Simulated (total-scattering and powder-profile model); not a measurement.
# Small-angle scattering by a nanoparticle of AsP

A sphere 1.6 nm across, with 92 atoms, was cut from crystalline AsP, and its scattering of neutrons was summed over all pairs of atoms. It lies in vacuum.

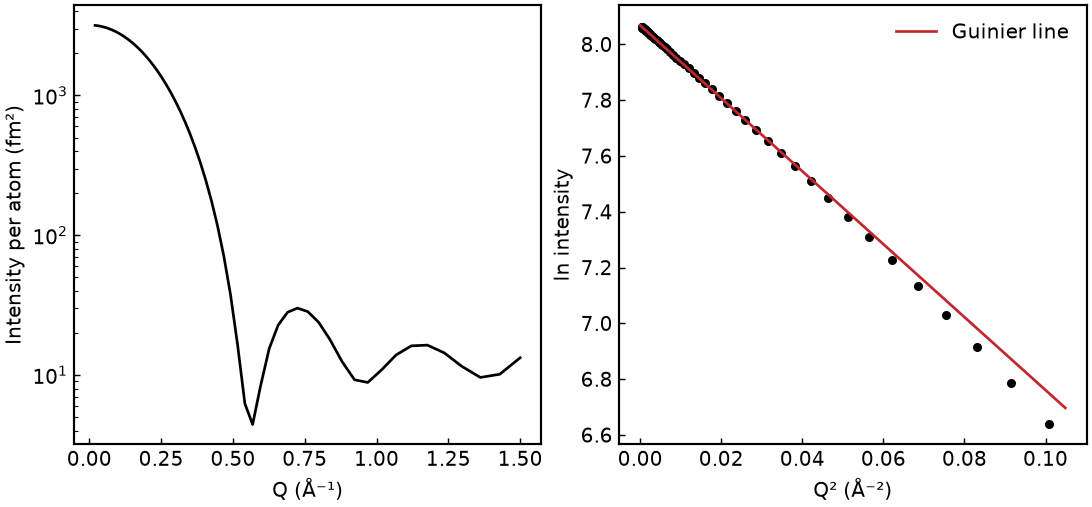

At small Q the intensity follows exp(−Q²R_g²/3). The slope of ln I against Q² is −13.1 Å², so R_g = √(3 × 13.1) = 6.3 Å; the atoms' positions give 6.2 Å. For a smooth sphere R_g = √(3/5) R, 6.2 Å for the radius of 8 Å. The first minimum, at 0.56 Å⁻¹, tells the size too: a sphere has it where QR = 4.49, so R = 8.0 Å. Whether AsP takes this structure at room conditions isn't tested here.

Values given without a source come from calculations.

Measured cost of a run of the study that this comes from (pymatgen, X-ray powder pattern, AsP): 1.4 s on 1 thread of Arm Neoverse V1, shared host.
